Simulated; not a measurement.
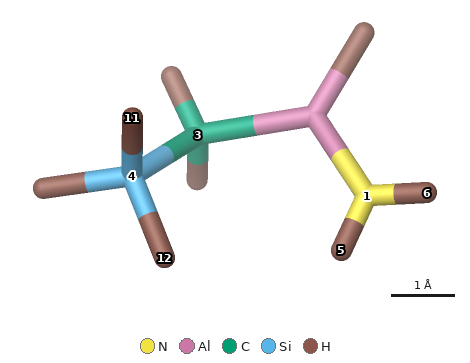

Fig. 1: The structure as given in the input (stick view, seen at a tilt; atoms are numbered from 1 in the order of the input). Sticks mark near contacts. Bond lengths as drawn: Al–C 1.95 Å, Al–H 1.58 Å, Al–N 1.77 Å, C–H 1.10 Å, C–Si 1.86 Å, H–N 1.01 Å and H–Si 1.49 Å.

## Single-point calculation of CH8AlNSi

CH8AlNSi, SMILES [NH2][AlH][CH2][SiH3], computed with RKS B3LYP-D4/def2-TZVPP.

The geometry comes from this level: PBE0-D4/def2-TZVP. Figures and captions count atoms from 1; the log counts them from 0 in places.

### Input file
```yaml
crystal:
  periodic: [false, false, false]
  atoms:
    - {symbol: N, position_ang: [-1.965651, 0.965839, -0.141371]}
    - {symbol: Al, position_ang: [-0.681438, 0.761000, 1.054949]}
    - {symbol: C, position_ang: [0.630326, -0.655734, 0.769251]}
    - {symbol: Si, position_ang: [1.336908, -0.694535, -0.952315]}
    - {symbol: H, position_ang: [-2.067418, 0.419909, -0.981861]}
    - {symbol: H, position_ang: [-2.693763, 1.659566, -0.087863]}
    - {symbol: H, position_ang: [-0.664029, 1.748186, 2.294211]}
    - {symbol: H, position_ang: [0.146867, -1.622061, 0.960127]}
    - {symbol: H, position_ang: [1.442486, -0.556826, 1.497100]}
    - {symbol: H, position_ang: [2.354206, -1.766299, -1.145871]}
    - {symbol: H, position_ang: [1.985770, 0.606025, -1.282438]}
    - {symbol: H, position_ang: [0.252634, -0.920169, -1.949817]}
basis:
  gaussian: {orbitals: def2-TZVPP}
hamiltonian: {xc: {name: B3LYP}, dispersion: d4}
output: {forces: true, orbitals: {seedname: orbitals}}
```

Machine: 4 threads of Arm Neoverse V2, 23 GiB of memory available, shared host.

Command:
```bash
dft run in.yaml --threads 4 --pin off --events-out ev --progress --plain --max-ram 10444MiB
```

### Output
```
Functional definition: B3LYP
  name "B3LYP"
  cite "Stephens, Devlin, Chabalowski & Frisch, J. Phys. Chem. 98, 11623 (1994) doi:10.1021/j100096a001"
  cite "Becke, Phys. Rev. A 38, 3098 (1988) doi:10.1103/PhysRevA.38.3098"
  cite "Lee, Yang & Parr, Phys. Rev. B 37, 785 (1988) doi:10.1103/PhysRevB.37.785"
  cite "Vosko, Wilk & Nusair, Can. J. Phys. 58, 1200 (1980) doi:10.1139/p80-159"
  parameter a0 = 0.2
  parameter ax = 0.72
  parameter ac = 0.81
  exchange = (1 - a0 - ax)*slater_x + ax*b88_x + a0*exact_x
  correlation = (1 - ac)*vwn_rpa_c + ac*lyp_c
1391 factors; their error is unknown
mean field evaluation 1: about -17120.8849 eV, gradient 8.7e1 eV
mean field evaluation 2: about -17090.8348 eV, gradient 1.3e2 eV
mean field evaluation 4: about -17135.8665 eV, gradient 1.3e1 eV
mean field evaluation 8: about -17136.2562 eV, gradient 3.1e-1 eV
mean field evaluation 16: about -17136.2563 eV, gradient 2.5e-5 eV
mean field -17136.25634748 eV, -629.7458053982 hartree, gradient 2.5e-5 eV, S^2 0.000000; 0 other end points of the search recorded, 0 dependent functions left out
the calculation of the forces begins
reference -17136.25665659 eV, -629.7458167577 hartree; 24, 24 occupied and 234, 234 virtual orbitals, 1391 factors
Total energy: -17136.64226184 eV, -629.7599874895 hartree
Atom 0 at    -1.965651     0.965839    -0.141371 Å, force    -0.004254     0.004536    -0.011125 eV/Å
Atom 1 at    -0.681438     0.761000     1.054949 Å, force     0.005123     0.092593     0.170608 eV/Å
Atom 2 at     0.630326    -0.655734     0.769251 Å, force     0.010985    -0.045029     0.077563 eV/Å
Atom 3 at     1.336908    -0.694535    -0.952315 Å, force     0.087002    -0.028176    -0.180482 eV/Å
Atom 4 at    -2.067418     0.419909    -0.981861 Å, force    -0.025201     0.008062    -0.017262 eV/Å
Atom 5 at    -2.693763     1.659566    -0.087863 Å, force    -0.022532    -0.002460    -0.026518 eV/Å
Atom 6 at    -0.664029     1.748186     2.294211 Å, force    -0.002554    -0.059336    -0.079214 eV/Å
Atom 7 at     0.146867    -1.622061     0.960127 Å, force     0.032289     0.045574     0.006648 eV/Å
Atom 8 at     1.442486    -0.556826     1.497100 Å, force    -0.047176    -0.020074    -0.031184 eV/Å
Atom 9 at     2.354206    -1.766299    -1.145871 Å, force    -0.060255     0.066244     0.007411 eV/Å
Atom 10 at     1.985770     0.606025    -1.282438 Å, force    -0.039794    -0.077594     0.020790 eV/Å
Atom 11 at     0.252634    -0.920169    -1.949817 Å, force     0.066367     0.015661     0.062766 eV/Å
Dipole moment:    -0.189182    -0.055758     0.026208 e Å
```

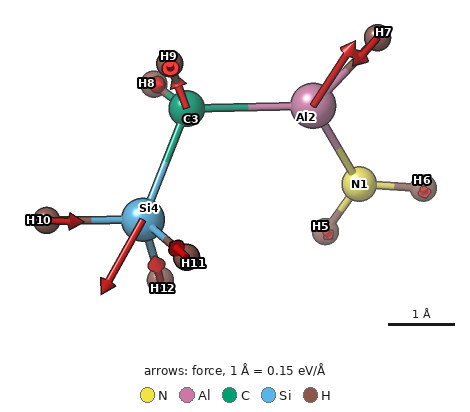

Fig. 2: Forces on the atoms as red arrows (ball-and-stick view, seen at a tilt; atoms are numbered from 1 in the order of the input); the smallest are left out. The largest act on Si4 (0.20 eV/Å); Al2 (0.19 eV/Å); H7 (0.10 eV/Å); H12 (0.09 eV/Å), among others. The geometry is not a stationary point of this energy.

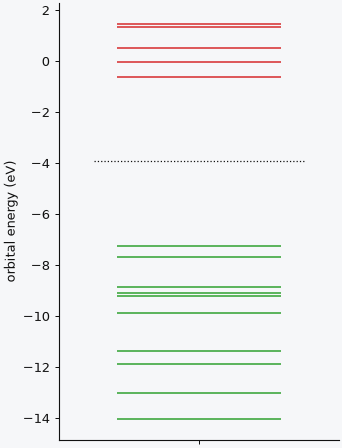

Fig. 3: Orbital energies near the frontier; the dotted line parts filled from empty levels, and levels within 0.02 eV of each other stand side by side. Highest filled −7.25 eV, lowest empty −0.60 eV, 6.65 eV apart.

### Results in brief

```tsv
quantity	value
outcome	converged
total energy	−17136.6423 eV
mean-field energy	−17136.2567 eV
dispersion energy	−0.3856 eV
SCF solution under orbital rotations	stable
HOMO	−7.25 eV
LUMO	−0.60 eV
largest force (length of the vector)	0.202 eV/Å
dipole moment	0.96 D
wall time	4.4 s (CPU time 16 s)
peak memory	0.71 GiB
```
